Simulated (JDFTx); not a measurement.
**HgTe: band-structure run**

The run: band-structure run of HgTe (F-43m, 2 atoms in the cell). Method and program: Kohn-Sham DFT of a periodic cell, LDA, PseudoDojo-SR-LDA-0.4.1-standard, no spin polarisation (JDFTx 1.7.0 (patched build)).

The structure derives from an entry of the Crystallography Open Database.

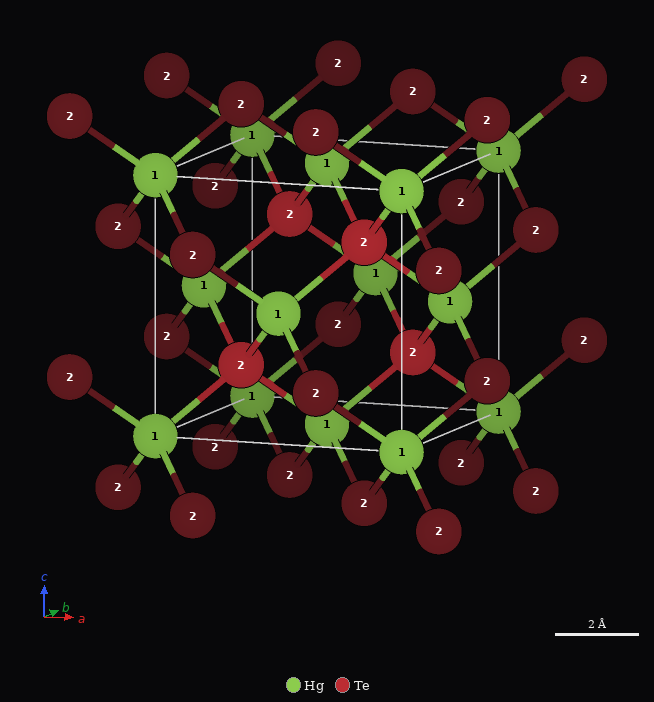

Fig. 1: The input geometry (ball-and-stick view of the cell 4 times as large as that of the calculation, set on its symmetry axes, seen at an oblique angle; neighbours outside the cell are drawn fainter; atoms are numbered from 1 in the order of the input).

## Input file
```
lattice \
    0.0000000000     3.2145000000     3.2145000000 \
    3.2145000000     0.0000000000     3.2145000000 \
    3.2145000000     3.2145000000     0.0000000000
latt-scale 1.889726124626 1.889726124626 1.889726124626
coords-type Lattice
ion Hg     0.0000000000     0.0000000000     0.0000000000 1
ion Te     0.7500000000     0.7500000000     0.7500000000 1

ion-species pseudo/Hg.upf
ion-species pseudo/Te.upf
elec-cutoff 40 320
elec-ex-corr lda-PW
elec-smearing Fermi 0.0018374661
elec-n-bands 25
electronic-minimize nIterations 30 energyDiffThreshold 1e-06
davidson-band-ratio 1.3
forces-output-coords Cartesian
include path.kpoints
symmetries none
fix-electron-density run.$VAR

dump-name bands.$VAR
dump End Ecomponents EigStats BandEigs Kpoints Forces
```

## File path.kpoints
```
kpoint +0.0000000000 +0.0000000000 +0.0000000000 0.020000000000
kpoint +0.0714285714 +0.0000000000 +0.0714285714 0.020000000000
kpoint +0.1428571429 +0.0000000000 +0.1428571429 0.020000000000
kpoint +0.2142857143 +0.0000000000 +0.2142857143 0.020000000000
kpoint +0.2857142857 +0.0000000000 +0.2857142857 0.020000000000
kpoint +0.3571428571 +0.0000000000 +0.3571428571 0.020000000000
kpoint +0.4285714286 +0.0000000000 +0.4285714286 0.020000000000
kpoint +0.5000000000 +0.0000000000 +0.5000000000 0.020000000000
kpoint +0.5000000000 +0.0833333333 +0.5833333333 0.020000000000
kpoint +0.5000000000 +0.1666666667 +0.6666666667 0.020000000000
kpoint +0.5000000000 +0.2500000000 +0.7500000000 0.020000000000
kpoint +0.4375000000 +0.3125000000 +0.7500000000 0.020000000000
kpoint +0.3750000000 +0.3750000000 +0.7500000000 0.020000000000
kpoint +0.3281250000 +0.3281250000 +0.6562500000 0.020000000000
kpoint +0.2812500000 +0.2812500000 +0.5625000000 0.020000000000
kpoint +0.2343750000 +0.2343750000 +0.4687500000 0.020000000000
kpoint +0.1875000000 +0.1875000000 +0.3750000000 0.020000000000
kpoint +0.1406250000 +0.1406250000 +0.2812500000 0.020000000000
kpoint +0.0937500000 +0.0937500000 +0.1875000000 0.020000000000
kpoint +0.0468750000 +0.0468750000 +0.0937500000 0.020000000000
kpoint +0.0000000000 +0.0000000000 +0.0000000000 0.020000000000
kpoint +0.0833333333 +0.0833333333 +0.0833333333 0.020000000000
kpoint +0.1666666667 +0.1666666667 +0.1666666667 0.020000000000
kpoint +0.2500000000 +0.2500000000 +0.2500000000 0.020000000000
kpoint +0.3333333333 +0.3333333333 +0.3333333333 0.020000000000
kpoint +0.4166666667 +0.4166666667 +0.4166666667 0.020000000000
kpoint +0.5000000000 +0.5000000000 +0.5000000000 0.020000000000
kpoint +0.5250000000 +0.4500000000 +0.5250000000 0.020000000000
kpoint +0.5500000000 +0.4000000000 +0.5500000000 0.020000000000
kpoint +0.5750000000 +0.3500000000 +0.5750000000 0.020000000000
kpoint +0.6000000000 +0.3000000000 +0.6000000000 0.020000000000
kpoint +0.6250000000 +0.2500000000 +0.6250000000 0.020000000000
kpoint +0.5625000000 +0.2500000000 +0.6875000000 0.020000000000
kpoint +0.5000000000 +0.2500000000 +0.7500000000 0.020000000000
kpoint +0.5000000000 +0.2916666667 +0.7083333333 0.020000000000
kpoint +0.5000000000 +0.3333333333 +0.6666666667 0.020000000000
kpoint +0.5000000000 +0.3750000000 +0.6250000000 0.020000000000
kpoint +0.5000000000 +0.4166666667 +0.5833333333 0.020000000000
kpoint +0.5000000000 +0.4583333333 +0.5416666667 0.020000000000
kpoint +0.5000000000 +0.5000000000 +0.5000000000 0.020000000000
kpoint +0.4791666667 +0.4791666667 +0.5416666667 0.020000000000
kpoint +0.4583333333 +0.4583333333 +0.5833333333 0.020000000000
kpoint +0.4375000000 +0.4375000000 +0.6250000000 0.020000000000
kpoint +0.4166666667 +0.4166666667 +0.6666666667 0.020000000000
kpoint +0.3958333333 +0.3958333333 +0.7083333333 0.020000000000
kpoint +0.3750000000 +0.3750000000 +0.7500000000 0.020000000000
kpoint +0.6250000000 +0.2500000000 +0.6250000000 0.020000000000
kpoint +0.5833333333 +0.1666666667 +0.5833333333 0.020000000000
kpoint +0.5416666667 +0.0833333333 +0.5416666667 0.020000000000
kpoint +0.5000000000 +0.0000000000 +0.5000000000 0.020000000000
```

Machine: 1 thread of Arm Neoverse V1, 24 GiB of memory available, shared host.

Launch command:
```bash
jdftx -c 1 -i bands.in -o bands.out
```

## The program's output
```
*************** JDFTx 1.7.0 (patched build) ***************

Input parsed successfully to the following command list (including defaults):
[... the input with its defaults ...]

---------- Initializing the Grid ----------
R =
[            0      6.07452      6.07452  ]
[      6.07452            0      6.07452  ]
[      6.07452      6.07452            0  ]
unit cell volume = 448.298
G =
[  -0.517175   0.517175   0.517175  ]
[   0.517175  -0.517175   0.517175  ]
[   0.517175   0.517175  -0.517175  ]
Minimum fftbox size, Smin = [  72  72  72  ]
Chosen fftbox size, S = [  72  72  72  ]

---------- Initializing tighter grid for wavefunction operations ----------
R =
[            0      6.07452      6.07452  ]
[      6.07452            0      6.07452  ]
[      6.07452      6.07452            0  ]
unit cell volume = 448.298
G =
[  -0.517175   0.517175   0.517175  ]
[   0.517175  -0.517175   0.517175  ]
[   0.517175   0.517175  -0.517175  ]
Minimum fftbox size, Smin = [  52  52  52  ]
Chosen fftbox size, S = [  54  54  54  ]

---------- Exchange Correlation functional ----------
Initalized Slater LDA exchange.
Initalized Perdew-Wang LDA correlation.

---------- Setting up pseudopotentials ----------
Width of ionic core gaussian charges (only for fluid interactions / plotting) set to 0

Reading pseudopotential file 'pseudo/Hg.upf':
  'Hg' pseudopotential, 'SLA  PW   NOGX NOGC' functional
  Generated using ONCVPSP code by D. R. Hamann
  20 valence electrons, 4 orbitals, 7 projectors, 1001 radial grid points, with lMax = 3
    5S    l: 0   occupation:  2.0   eigenvalue: -4.356959
    5P    l: 1   occupation:  6.0   eigenvalue: -2.453404
    5D    l: 2   occupation: 10.0   eigenvalue: -0.370031
    6S    l: 0   occupation:  2.0   eigenvalue: -0.261959
  Core radius for overlap checks: 1.57 bohrs.

Reading pseudopotential file 'pseudo/Te.upf':
  'Te' pseudopotential, 'SLA  PW   NOGX NOGC' functional
  Generated using ONCVPSP code by D. R. Hamann
  16 valence electrons, 3 orbitals, 6 projectors, 1001 radial grid points, with lMax = 2
    4D    l: 2   occupation: 10.0   eigenvalue: -1.532468
    5S    l: 0   occupation:  2.0   eigenvalue: -0.564382
    5P    l: 1   occupation:  4.0   eigenvalue: -0.224579
  Core radius for overlap checks: 2.04 bohrs.

Initialized 2 species with 2 total atoms.

Folded 50 k-points by 1x1x1 to 50 k-points.

---------- Setting up k-points, bands, fillings ----------
No reducable k-points.
Computing the number of bands and number of electrons
Calculating initial fillings.
nElectrons:  36.000000   nBands: 25   nStates: 50

----- Setting up reduced wavefunction bases (one per k-point) -----
average nbasis = 5422.740 , ideal nbasis = 5416.901

---------- Setting up ewald sum ----------
Optimum gaussian width for ewald sums = 2.758944 bohr.
Real space sum over 1331 unit cells with max indices [  5  5  5  ]
Reciprocal space sum over 2197 terms with max indices [  6  6  6  ]

---------- Allocating electronic variables ----------
Reading n from file 'run.n' ... done
Initializing wave functions:  linear combination of atomic orbitals
Note: number of bands (25) exceeds available atomic orbitals (19)

----------- Band structure minimization -------------
Minimization will be done independently for each quantum number.

---- Minimization of quantum number:     0  [ +0.0000000 +0.0000000 +0.0000000 ]  0.040000000 ----
BandDavidson: Iter:   0  Eband: -0.349578494402680
BandDavidson: Iter:   1  Eband: -0.404801931646293  dEband: -5.522344e-02
BandDavidson: Iter:   2  Eband: -0.410952517786715  dEband: -6.150586e-03
BandDavidson: Iter:   3  Eband: -0.411502140722972  dEband: -5.496229e-04
[... 642 lines of inner loops ...]
BandDavidson: Iter:   9  Eband: -0.402183714764958  dEband: -1.566528e-06
BandDavidson: Iter:  10  Eband: -0.402184286144105  dEband: -5.713791e-07
BandDavidson: Converged (dEband<1.000000e-06)
	FillingsUpdate:  mu: +0.325457688  nElectrons: 36.000000
WARNING: these k-points are no uniform mesh, so that mu and the fillings of partly filled bands are only those of these points: take mu from the calculation that made the density or potential.

Dumping 'bands.eigStats' ...
	eMin: -3.913850 at state 0 ( [ +0.000000 +0.000000 +0.000000 ] spin 0 )
	HOMO: +0.323679 at state 0 ( [ +0.000000 +0.000000 +0.000000 ] spin 0 )
	mu  : +0.325458
	LUMO: +0.337672 at state 21 ( [ +0.083333 +0.083333 +0.083333 ] spin 0 )
	eMax: +0.768132 at state 6 ( [ +0.428571 +0.000000 +0.428571 ] spin 0 )
	HOMO-LUMO gap: +0.013993
	Optical gap  : +0.015290 at state 19 ( [ +0.046875 +0.046875 +0.093750 ] spin 0 )
Done!
```

## Key numbers

```csv
quantity,value
outcome,converged
space group (tolerance 0.01 Å),F-43m (216)
electrons treated,36
Fermi energy of the self-consistent step,8.848 eV
gap on the band path,0.00 eV
wall time,84 s
peak memory,0.19 GiB
```

## Notes

Spin–orbit coupling is left out, which matters for Hg.
